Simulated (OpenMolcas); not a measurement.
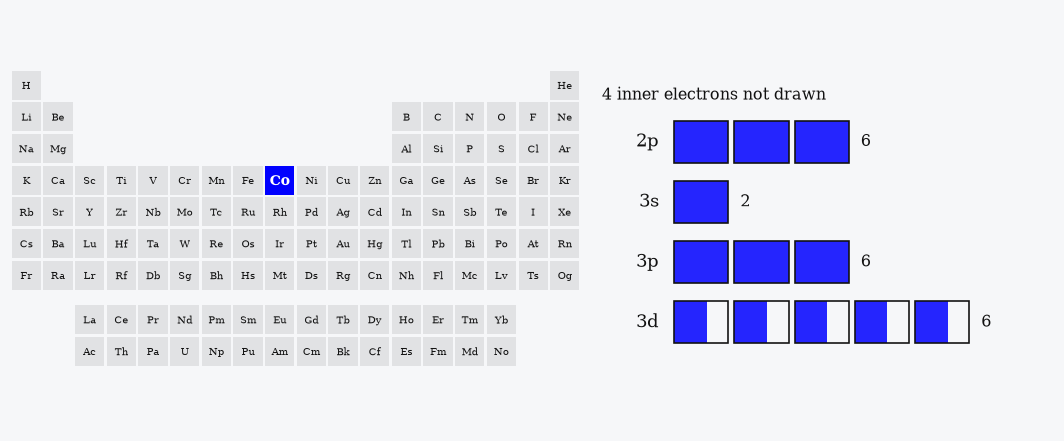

Figure 1. Left, the place of cobalt in the periodic table; right, the outer shells of the leading configuration of the lowest level: a box for each of the 2l + 1 orbitals, shaded by the share of the shell that is filled, with the electron count at the right.

Co³⁺: multiconfigurational calculation (part 1 of 2)

- system: Co³⁺, among 6 point charges of −1.5 e at 2.07 Å, octahedron (Oh), whose field is part of the energies.
- method: state-averaged CASSCF, active space 6 electrons in the shell 3d, basis ANO-RCC-VDZP, DKH2 scalar Hamiltonian, spin-orbit coupling by RASSI with atomic mean-field integrals (OpenMolcas)

## The input
```
&GATEWAY
Coord
1

Co 0.0 0.0 0.0
Basis=ANO-RCC-VDZP
Group=XYZ
NoMove
AngMom=0.0 0.0 0.0
AMFI
XField
3 Angstrom 0
2.070000 0.000000 0.000000 -1.500000
0.000000 2.070000 0.000000 -1.500000
0.000000 0.000000 2.070000 -1.500000
&SEWARD
&RASSCF
FileOrb=start.orb
Symmetry=1
Spin=5
nActEl=6 0 0
Inactive=3 6
Ras2=5 0
CIRoot=5 5 1
SDav=5
CIMx=300
Iter=120 100
PrWF=0.3
OrbListing=Nothing
MaxOrb=0
>>> COPY $Project.JobIph JOB001
&RASSCF
FileOrb=start.orb
Symmetry=1
Spin=3
nActEl=6 0 0
Inactive=3 6
Ras2=5 0
CIRoot=45 45 1
SDav=45
CIMx=300
Iter=120 100
PrWF=0.3
OrbListing=Nothing
MaxOrb=0
>>> COPY $Project.JobIph JOB002
&RASSCF
FileOrb=start.orb
Symmetry=1
Spin=1
nActEl=6 0 0
Inactive=3 6
Ras2=5 0
CIRoot=50 50 1
SDav=50
CIMx=300
Iter=120 100
PrWF=0.3
OrbListing=Nothing
MaxOrb=0
>>> COPY $Project.JobIph JOB003
&RASSI
NrOfJobIphs=3 5 45 50
1 2 3 4 5
1 2 3 4 5 6 7 8 9 10 11 12 13 14 15 16 17 18 19 20 21 22 23 24 25 26 27
28 29 30 31 32 33 34 35 36 37 38 39 40 41 42 43 44 45
1 2 3 4 5 6 7 8 9 10 11 12 13 14 15 16 17 18 19 20 21 22 23 24 25 26 27
28 29 30 31 32 33 34 35 36 37 38 39 40 41 42 43 44 45 46 47 48 49 50
IphNames
JOB001
JOB002
JOB003
EJob
SpinOrbit
DIPRint=1.0
SOCoupling=1000.0
Subsets=2
Property=9
'ANGMOM' 1 'ANGMOM' 2 'ANGMOM' 3 'MLTPL  1' 1 'MLTPL  1' 2 'MLTPL  1' 3
'AMFI' 1 'AMFI' 2 'AMFI' 3
SOProperty=3
'ANGMOM' 1 'ANGMOM' 2 'ANGMOM' 3
```

The file start.orb holds starting orbitals from an earlier step. A driver script formed the levels outside the program, from RASSI's spin-orbit matrix and the active-space energies, averaged over the components of each term or state.

Hardware: 1 thread of Arm Neoverse V2, 24 GiB of memory available, shared host.

Launched with:
```bash
OMP_NUM_THREADS=1 MOLCAS_MEM=1689 MOLCAS_PROJECT=a pymolcas a.inp > a.log  # once for each step of the input, in one work folder
```

## The program's output (extracts)
```
--- SEWARD ---
Basis set label: CO.ANO-RCC...5S4P2D1F.

      Electronic valence basis set:
      ------------------
      Associated Effective Charge  27.000000 au
      Associated Actual Charge     27.000000 au
      Nuclear Model: Point charge

      Shell  nPrim  nBasis  Cartesian Spherical Contaminant
         s      21       5        X
         p      15       4        X
         d      10       2                 X
         f       6       1                 X
                  Relativistic Douglas-Kroll-Hess integrals:
                    - DKH order of Hamiltonian: 2
                    - DKH order of Properties : 0
                  Atomic mean-field integrals
--- RASSCF ---
Wave function specifications:
      -----------------------------

      Number of closed shell electrons          18
      Number of electrons in active shells       6
      Max number of holes in RAS1 space          0
      Max nr of electrons in RAS3 space          0
      Number of inactive orbitals                9
      Number of active orbitals                  5
      Number of secondary orbitals              20
      Spin quantum number                      2.0
      State symmetry                             1
Orbital specifications:
      -----------------------

      Symmetry species                           1   2
                                                ag  au
      Frozen orbitals                            0   0
      Inactive orbitals                          3   6
      Active orbitals                            5   0
      RAS1 orbitals                              0   0
      RAS2 orbitals                              5   0
      RAS3 orbitals                              0   0
      Secondary orbitals                         7  13
      Deleted orbitals                           0   0
      Number of basis functions                 15  19
      Number of CSFs                             5
      Number of root(s) required                 5
      Iter CI   SX   CI       RASSCF       Energy    max ROT     max BLB   max BLB  Level Ln srch  Step   QN
          iter iter root      energy       change     param      element    value   shift minimum  type update
 Nr of preliminary CI iterations:   1
      Total energies have been shifted. Add                -1000.00 au
        1   1    5    0  -396.41282008    0.00E+00  -1.74E-01*   6  13 1  4.98E-01*  0.00   0.00    SX    NO
        2   1    5    0  -396.69126711   -2.78E-01*  6.21E-02    6  12 2  3.53E-01*  0.35   0.00    SX    NO
        3   1    5    0  -396.73643770   -4.52E-02* -3.55E-02    6  12 2 -1.20E-01*  0.13   0.00    SX    NO
        4   1    5    0  -396.74398887   -7.55E-03*  2.04E-02    6  12 2  7.78E-02*  0.24   0.00    SX    NO
        5   1    5    0  -396.74692909   -2.94E-03*  7.14E-03    6  12 2 -4.28E-02*  0.17   0.65    QN   YES
        6   1    4    0  -396.74821775   -1.29E-03* -1.01E-04    6  12 2 -7.45E-04*  0.20   1.01    QN   YES
        7   1    3    0  -396.74821799   -2.49E-07* -6.65E-06    5  11 2 -3.42E-05   0.20   1.02    QN   YES
        8   1    3    0  -396.74821800   -8.68E-10   2.05E-06    4  11 1 -4.10E-06   0.20   1.20    QN   YES
      Convergence after  8 iterations
        9   1    3    0  -396.74821800   -3.46E-11   2.05E-06    5  11 2  3.84E-07   0.20   1.20    QN   YES
      Natural orbitals and occupation numbers for root  1
      sym 1:   1.000000   1.000000   1.000000   2.000000   1.000000
      Natural orbitals and occupation numbers for root  2
      sym 1:   2.000000   1.000000   1.000000   1.000000   1.000000
      Natural orbitals and occupation numbers for root  3
      sym 1:   1.000000   2.000000   1.000000   1.000000   1.000000
::    RASSCF root number  1 Total energy:  -1396.75266712
::    RASSCF root number  2 Total energy:  -1396.75266712
::    RASSCF root number  3 Total energy:  -1396.75266712
::    RASSCF root number  4 Total energy:  -1396.74154430
::    RASSCF root number  5 Total energy:  -1396.74154430
--- RASSCF ---
Wave function specifications:
      -----------------------------

      Number of closed shell electrons          18
      Number of electrons in active shells       6
      Max number of holes in RAS1 space          0
      Max nr of electrons in RAS3 space          0
      Number of inactive orbitals                9
      Number of active orbitals                  5
      Number of secondary orbitals              20
      Spin quantum number                      1.0
      State symmetry                             1
Orbital specifications:
      -----------------------

      Symmetry species                           1   2
                                                ag  au
      Frozen orbitals                            0   0
      Inactive orbitals                          3   6
      Active orbitals                            5   0
      RAS1 orbitals                              0   0
      RAS2 orbitals                              5   0
      RAS3 orbitals                              0   0
      Secondary orbitals                         7  13
      Deleted orbitals                           0   0
      Number of basis functions                 15  19
      Number of CSFs                            45
      Number of root(s) required                45
      Iter CI   SX   CI       RASSCF       Energy    max ROT     max BLB   max BLB  Level Ln srch  Step   QN
          iter iter root      energy       change     param      element    value   shift minimum  type update
 Nr of preliminary CI iterations:   1
      Total energies have been shifted. Add                -1000.00 au
        1   1    3    0  -396.56895965    0.00E+00   9.44E-03    8  15 1 -2.16E-02*  0.20   0.00    SX    NO
        2   1    5    0  -396.56959827   -6.39E-04*  3.47E-03    6  10 2 -1.90E-02*  0.17   0.00    SX    NO
        3   1    4    0  -396.56970875   -1.10E-04*  2.46E-03    6  10 2  7.84E-03*  0.19   0.00    SX    NO
        4   1    4    0  -396.56974447   -3.57E-05* -1.38E-03    6  10 2 -5.26E-03*  0.18   0.00    SX    NO
        5   1    4    0  -396.56975666   -1.22E-05* -5.21E-04    6  10 2  3.00E-03*  0.18   0.63    QN   YES
        6   1    3    0  -396.56976329   -6.63E-06* -4.01E-06    7  14 1 -1.14E-05   0.18   1.00    QN   YES
        7   1    2    0  -396.56976329   -2.58E-10  -4.88E-07    6  10 2 -2.83E-06   0.18   1.13    QN   YES
      Convergence after  7 iterations
        8   1    2    0  -396.56976329   -4.55E-12  -4.88E-07    6  10 2 -1.71E-07   0.18   1.13    QN   YES
      Natural orbitals and occupation numbers for root  1
      sym 1:   1.651994   1.311832   0.919781   1.575039   0.541355
      Natural orbitals and occupation numbers for root  2
      sym 1:   1.558485   1.651294   0.892191   1.330493   0.567535
      Natural orbitals and occupation numbers for root  3
      sym 1:   1.262031   1.648768   0.466387   1.623520   0.999294
::    RASSCF root number  1 Total energy:  -1396.63905359
::    RASSCF root number  2 Total energy:  -1396.63905359
::    RASSCF root number  3 Total energy:  -1396.63905359
::    RASSCF root number  4 Total energy:  -1396.63573804
::    RASSCF root number  5 Total energy:  -1396.63573804
::    RASSCF root number  6 Total energy:  -1396.63573804
::    RASSCF root number  7 Total energy:  -1396.63056225
::    RASSCF root number  8 Total energy:  -1396.63056225
::    RASSCF root number  9 Total energy:  -1396.63056225
::    RASSCF root number 10 Total energy:  -1396.62856314
::    RASSCF root number 11 Total energy:  -1396.62856314
::    RASSCF root number 12 Total energy:  -1396.62035224
::    RASSCF root number 13 Total energy:  -1396.62035224
::    RASSCF root number 14 Total energy:  -1396.62035224
::    RASSCF root number 15 Total energy:  -1396.61430426
::    RASSCF root number 16 Total energy:  -1396.61430426
::    RASSCF root number 17 Total energy:  -1396.61430426
::    RASSCF root number 18 Total energy:  -1396.61148440
::    RASSCF root number 19 Total energy:  -1396.61148440
::    RASSCF root number 20 Total energy:  -1396.61148440
::    RASSCF root number 21 Total energy:  -1396.61135421
::    RASSCF root number 22 Total energy:  -1396.60552714
::    RASSCF root number 23 Total energy:  -1396.60552714
::    RASSCF root number 24 Total energy:  -1396.60552714
::    RASSCF root number 25 Total energy:  -1396.60034106
::    RASSCF root number 26 Total energy:  -1396.60034106
::    RASSCF root number 27 Total energy:  -1396.59595934
::    RASSCF root number 28 Total energy:  -1396.59595934
::    RASSCF root number 29 Total energy:  -1396.59595934
::    RASSCF root number 30 Total energy:  -1396.59568002
--- RASSCF ---
Wave function specifications:
      -----------------------------

      Number of closed shell electrons          18
      Number of electrons in active shells       6
      Max number of holes in RAS1 space          0
      Max nr of electrons in RAS3 space          0
      Number of inactive orbitals                9
      Number of active orbitals                  5
      Number of secondary orbitals              20
      Spin quantum number                      0.0
      State symmetry                             1
Orbital specifications:
      -----------------------

      Symmetry species                           1   2
                                                ag  au
      Frozen orbitals                            0   0
      Inactive orbitals                          3   6
      Active orbitals                            5   0
      RAS1 orbitals                              0   0
      RAS2 orbitals                              5   0
      RAS3 orbitals                              0   0
      Secondary orbitals                         7  13
      Deleted orbitals                           0   0
      Number of basis functions                 15  19
      Number of CSFs                            50
      Number of root(s) required                50
      Iter CI   SX   CI       RASSCF       Energy    max ROT     max BLB   max BLB  Level Ln srch  Step   QN
          iter iter root      energy       change     param      element    value   shift minimum  type update
 Nr of preliminary CI iterations:   1
      Total energies have been shifted. Add                -1000.00 au
        1   1    3    0  -396.48093716    0.00E+00   4.02E-03    8  15 1 -9.11E-03*  0.18   0.00    SX    NO
        2   1    4    0  -396.48109424   -1.57E-04*  1.53E-03    5  12 2 -9.56E-03*  0.17   0.00    SX    NO
        3   1    4    0  -396.48112263   -2.84E-05* -1.09E-03    5  12 2  4.06E-03*  0.17   0.00    SX    NO
        4   1    4    0  -396.48113205   -9.42E-06* -6.20E-04    5  12 2 -2.74E-03*  0.17   0.00    SX    NO
        5   1    4    0  -396.48113538   -3.34E-06* -2.36E-04    5  12 2  1.59E-03*  0.17   0.62    QN   YES
        6   1    3    0  -396.48113727   -1.89E-06*  1.24E-06    5  12 2 -3.63E-06   0.17   1.00    QN   YES
        7   1    2    0  -396.48113727   -4.48E-11   1.79E-07    5  12 2 -1.26E-06   0.17   1.13    QN   YES
      Convergence after  7 iterations
        8   1    2    0  -396.48113727    1.59E-12   1.79E-07    3   9 1  2.43E-08   0.17   1.13    QN   YES
      Natural orbitals and occupation numbers for root  1
      sym 1:   1.838494   0.242260   0.242260   1.838494   1.838494
      Natural orbitals and occupation numbers for root  2
      sym 1:   1.693266   0.400647   0.826559   1.889557   1.189970
      Natural orbitals and occupation numbers for root  3
      sym 1:   1.822695   0.282692   0.944957   1.064641   1.885015
::    RASSCF root number  1 Total energy:  -1396.58805348
::    RASSCF root number  2 Total energy:  -1396.58303552
::    RASSCF root number  3 Total energy:  -1396.58303552
::    RASSCF root number  4 Total energy:  -1396.58303552
::    RASSCF root number  5 Total energy:  -1396.57813470
::    RASSCF root number  6 Total energy:  -1396.57813470
::    RASSCF root number  7 Total energy:  -1396.57813470
::    RASSCF root number  8 Total energy:  -1396.57119650
::    RASSCF root number  9 Total energy:  -1396.57119650
::    RASSCF root number 10 Total energy:  -1396.57030464
::    RASSCF root number 11 Total energy:  -1396.56921607
::    RASSCF root number 12 Total energy:  -1396.56921607
::    RASSCF root number 13 Total energy:  -1396.56921607
::    RASSCF root number 14 Total energy:  -1396.56796963
::    RASSCF root number 15 Total energy:  -1396.56537114
::    RASSCF root number 16 Total energy:  -1396.56537114
::    RASSCF root number 17 Total energy:  -1396.56537114
::    RASSCF root number 18 Total energy:  -1396.56229594
::    RASSCF root number 19 Total energy:  -1396.56229594
::    RASSCF root number 20 Total energy:  -1396.55642899
::    RASSCF root number 21 Total energy:  -1396.55642899
::    RASSCF root number 22 Total energy:  -1396.55642899
::    RASSCF root number 23 Total energy:  -1396.53219862
::    RASSCF root number 24 Total energy:  -1396.52280040
::    RASSCF root number 25 Total energy:  -1396.52280040
::    RASSCF root number 26 Total energy:  -1396.52280040
::    RASSCF root number 27 Total energy:  -1396.51289684
::    RASSCF root number 28 Total energy:  -1396.51289684
::    RASSCF root number 29 Total energy:  -1396.48420782
::    RASSCF root number 30 Total energy:  -1396.48235303
```

(Continued in part 2.) Outcome of the run: converged.

Cost: the OpenMolcas run behind this took 20 s on one thread of Arm Neoverse V2. The machine was shared, so the time is rough.
